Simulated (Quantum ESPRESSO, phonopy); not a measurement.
# Grüneisen parameters and expansion of AlAs (F-43m), part 8 of 8

Which modes of AlAs drive its thermal expansion?

Experimental results on record:
- heat capacity C_P per formula unit 45.8 J/mol/K and bulk modulus 77 GPa near room temperature (given in “High-Throughput Prediction of Finite-Temperature Properties using the Quasi-Harmonic Approximation”, 2016, arXiv:1603.06924)

Quantum ESPRESSO 7.5; DFT LDA, scalar-relativistic, plane waves, PseudoDojo norm-conserving pseudopotentials.

So far. Step 28 (Lattice dynamics at this volume, V/V0 1.05): The time given is that of the 2 pw.x runs on displaced cells behind this step.

**29. How the modes move with volume**

This step: DFT LDA, scalar-relativistic, plane waves, PseudoDojo norm-conserving pseudopotentials (phonopy 4.10.0).

This step gave:

- share of modes with a negative Grüneisen parameter: 0.333

Mean Grüneisen, by row:

```
T (K)  heat-capacity-weighted mean  root mean square
   50                       -0.872              1.22
  100                       -0.242             1.182
  200                        0.249             1.205
  300                        0.366             1.213
  500                        0.429             1.218
  800                         0.45             1.219
```

The mean mode Grueneisen parameter by wavenumber:

```
wavenumber (cm⁻¹)  mean mode Grueneisen parameter
                7                               -
               33                           -1.26
               59                           -1.28
               99                          -0.973
              125                          -0.253
              151                           0.804
              178                           0.948
              217                            1.12
              243                               -
              270                               -
              296                               -
              335                            1.51
              362                            1.26
              388                            1.04
```

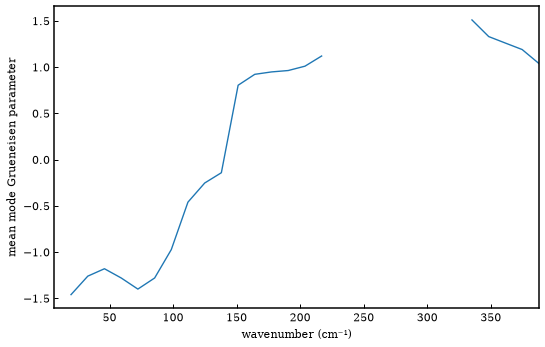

Mean mode Grueneisen parameter, plotted against wavenumber.

Volume series, by row:

| V/V0 | V (Å³/atom) | pressure (GPa) | E - E0 (meV/atom) | gap (eV) | zero-point energy (meV/atom) | lowest on the path (cm⁻¹) | highest at Gamma without the LO-TO term (cm⁻¹) |
| --- | --- | --- | --- | --- | --- | --- | --- |
| 0.97 | 21.55 | 2.388 | 5.274 | 1.268 | 45.63 | 0 | 372.3 |
| 0.985 | 21.89 | 1.113 | 1.368 | 1.295 | 44.98 | 0 | 365.8 |
| 1 | 22.22 | -0.063 | 0 | 1.32 | 44.34 | 0 | 359.5 |
| 1.015 | 22.55 | -1.153 | 1.006 | 1.345 | 43.69 | 0 | 353.4 |
| 1.03 | 22.89 | -2.157 | 4.175 | 1.368 | 43.05 | 0 | 347.4 |
| 1.05 | 23.33 | -3.383 | 11.54 | 1.398 | 42.23 | 0 | 339.7 |

The optical frequency at Gamma without the LO-TO term, mode 4 by V/V0:

```csv
V/V0,"optical frequency at Gamma without the LO-TO term, mode 4 (cm⁻¹)"
0.9700,372
0.9850,366
1.0000,359
1.0150,353
1.0300,347
1.0500,340
```

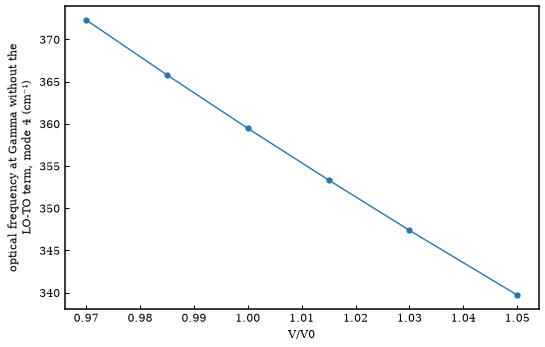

Optical frequency at Gamma without the LO-TO term, mode 4, plotted against V/V0.

Grüneisen at points, by row:

```csv
point,branch,frequency (cm⁻¹),mode Grüneisen parameter
Γ,4,359.5,1.15
Γ,6,394.1,1.06
X,1,95.2,-1.73
X,3,212.8,1.12
X,4,332.7,1.65
X,6,390.1,0.95
U,1,88.9,-1.7
U,2,139.4,-0.52
U,3,203.1,1.12
U,4,336.5,1.41
U,5,338,1.56
U,6,375.8,1.18
K,1,88.9,-1.7
K,2,139.4,-0.52
K,3,203.1,1.12
K,4,336.5,1.41
K,5,338,1.56
K,6,375.8,1.18
L,1,70.4,-1.66
L,3,209.9,0.83
L,4,348.9,1.37
L,6,368.9,1.14
W,1,115.8,-0.97
W,2,131.6,-0.52
W,3,201.4,1.15
W,4,334.4,1.65
W,5,343.1,1.14
W,6,370.1,1.36
```

The printed pressures lie 0.13 GPa below −dE/dV of the same runs on average, in a series that spans 5.8 GPa: energy and stress disagree, as they do when the basis is incomplete, so the pressures are not converged.

**30. Free-energy fit**

This step gave:

- volume expansion coefficient at 300 K: 8.83 1e-6/K
- isothermal bulk modulus at 300 K: 71.98 GPa
- C_P at 300 K: 21.98 J/mol-atom/K
- Grüneisen parameter at 300 K: 0.39

The energy (each curve on its own zero) by volume; values in meV/atom:

```
volume (Å³/atom)  static  F at 0 K  F at 300 K  F at 900 K
          21.553    5.27      6.92        7.05        9.36
          21.886    1.37      2.37        2.54        4.17
          22.220       0      0.35        0.49        1.24
          22.553    1.01      0.71        0.74        0.45
          22.886    4.17      3.24        3.14        1.76
          23.331    11.5      9.77         9.4        6.38
```

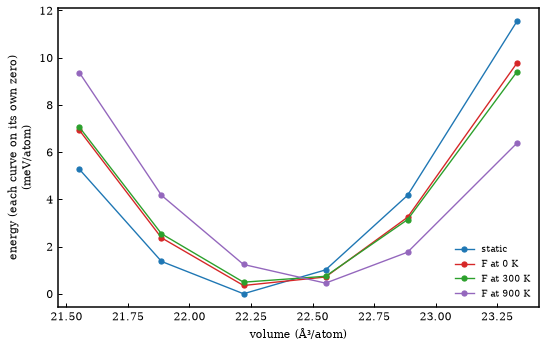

Energy (each curve on its own zero), plotted against volume.

Phonopy-qha, vinet fit of F(V) at each temperature; no electronic free energy. Qha vinet, by row:

```
T (K)  fitted volume (Å³/atom)  alpha_V (1e-6/K)  B_T (GPa)  C_P (J/mol-atom/K)  Grueneisen
  100                    22.33             -2.34      73.79               11.61     -0.1998
  150                    22.33                 2      73.39               16.18       0.122
  200                    22.33              5.27      72.94               19.09       0.271
  250                    22.34              7.41      72.46               20.86      0.3465
  300                    22.35              8.83      71.98               21.98      0.3896
  350                    22.36              9.82      71.49               22.71      0.4168
  400                    22.37             10.54      71.01               23.22      0.4353
  450                    22.38              11.1      70.52               23.58      0.4488
  500                    22.39             11.56      70.04               23.85      0.4591
  550                    22.41             11.94      69.57               24.05      0.4674
  600                    22.42             12.27       69.1               24.21      0.4743
  650                    22.43             12.56      68.64               24.34      0.4803
  700                    22.45             12.82      68.18               24.45      0.4855
  750                    22.46             13.06      67.72               24.54      0.4902
  800                    22.48             13.29      67.28               24.61      0.4946
  850                    22.49             13.51      66.84               24.68      0.4986
```

Table of volume expansion coefficient, phonopy-qha, Vinet by temperature:

```
temperature (K)  volume expansion coefficient, phonopy-qha, Vinet (1e-6/K)
            100                                                      -2.34
            200                                                       5.27
            300                                                       8.83
            400                                                       10.5
            500                                                       11.6
            600                                                       12.3
            700                                                       12.8
            800                                                       13.3
```

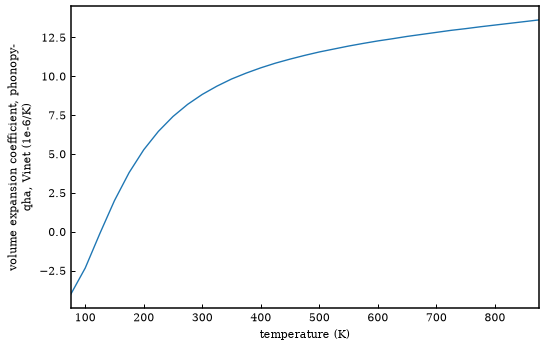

Volume expansion coefficient, phonopy-qha, Vinet, plotted against temperature.

The fit gives a volume expansion of 8.83 × 10⁻⁶/K at 300 K.

**31. Summary of results**

* volume expansion coefficient at 300 K: 8.83 1e-6/K
* isothermal bulk modulus at 300 K: 71.98 GPa
* C_P at 300 K: 21.98 J/mol-atom/K
* Grüneisen parameter at 300 K: 0.39
* mean mode Grüneisen parameter at 300 K: 0.366

What this shows: Near room temperature AlAs expands by 8.83 × 10⁻⁶/K in volume by LDA, with C_P = 22.0 J/(mol K) per mole of atoms and B_T = 72.0 GPa. At low temperature the volume shrinks on warming, because modes with negative Grüneisen parameters outweigh the rest; the coefficient turns positive near 130 K. The q-mesh is coarse, and the expansion can converge slowly with it. C_P at room temperature is 88 % of the classical 3R an atom, so the stiffest modes are still partly frozen out. A measured bulk modulus near room temperature is 77 GPa (arXiv:1603.06924); the calculated 72.0 GPa differs by -7 %. The table does not say whether its value is isothermal or adiabatic. A measured heat capacity per formula unit near room temperature is 45.8 J/mol/K (arXiv:1603.06924); the calculated 44.0 J/mol/K differs by -4 %. The heat-capacity-weighted Grüneisen parameter goes from -0.872 at 50 K to 0.45 at 800 K; 33 % of the modes stiffen on expansion. Weighting γ by the density of states and each mode's heat capacity at 300 K, the lowest third of the frequency range (cuts at 130 and 270 cm⁻¹) pulls the cell inward, while the rest pushes it outward. Among the labelled points γ is largest for branch 4 at X (333 cm⁻¹, 1.6) and most negative for branch 1 at X (95.2 cm⁻¹, -1.7). The supercell is small: only its own wavevectors are exact, and branches between them are interpolated and can be misplaced. The printed pressures lie 0.13 GPa below −dE/dV of the same runs on average, in a series that spans 5.8 GPa: energy and stress disagree, as they do when the basis is incomplete, so the pressures are not converged.

Wall times in the study that this comes from, which may hold more runs than are used here (LDA, AlAs, cutoff 80 Ry), on shared hosts:

| program | run | atoms | k-mesh | supercell | hardware | runs | wall time |
| --- | --- | --- | --- | --- | --- | --- | --- |
| Quantum ESPRESSO's pw.x | SCF | 2 | 6×6×6 | – | 8 MPI ranks of Arm Neoverse V1 | 1 | 2.4 s |
| Quantum ESPRESSO's pw.x | cell relaxation | 2 | 8×8×8 | – | 8 MPI ranks of Arm Neoverse V1 | 1 | 18 s |
| Quantum ESPRESSO's pw.x | SCF | 2 | 8×8×8 | – | 8 MPI ranks of Arm Neoverse V1 | 6 | 4.7 to 5.3 s each |
| Quantum ESPRESSO's ph.x | phonons by linear response | 2 | 8×8×8 | – | 8 MPI ranks of Arm Neoverse V1 | 6 | 92 s to 1.7 min each |
| Quantum ESPRESSO's pw.x | SCF | 16 in the unit cell | 3×3×3 | 2×2×2 | 4 MPI ranks of Arm Neoverse V1 | 7 | 5 to 6.1 min each |

Each time is that of one step. Some steps read the files of earlier runs, which need not all be listed here.

[Logs are printed without paths, hosts, clocks, repeated set-up lines and the standing remarks that a program may print on its own settings, such as how far it seeks lower states.]

[Hosts, paths, dates, database ids (printed as entryN), source tags and the programs' standing remarks are cut or masked in the printed files.]

[A step with changed settings may run another functional than the one named; its input shows which.]

[Of the runs on displaced cells, only some may be shown.]
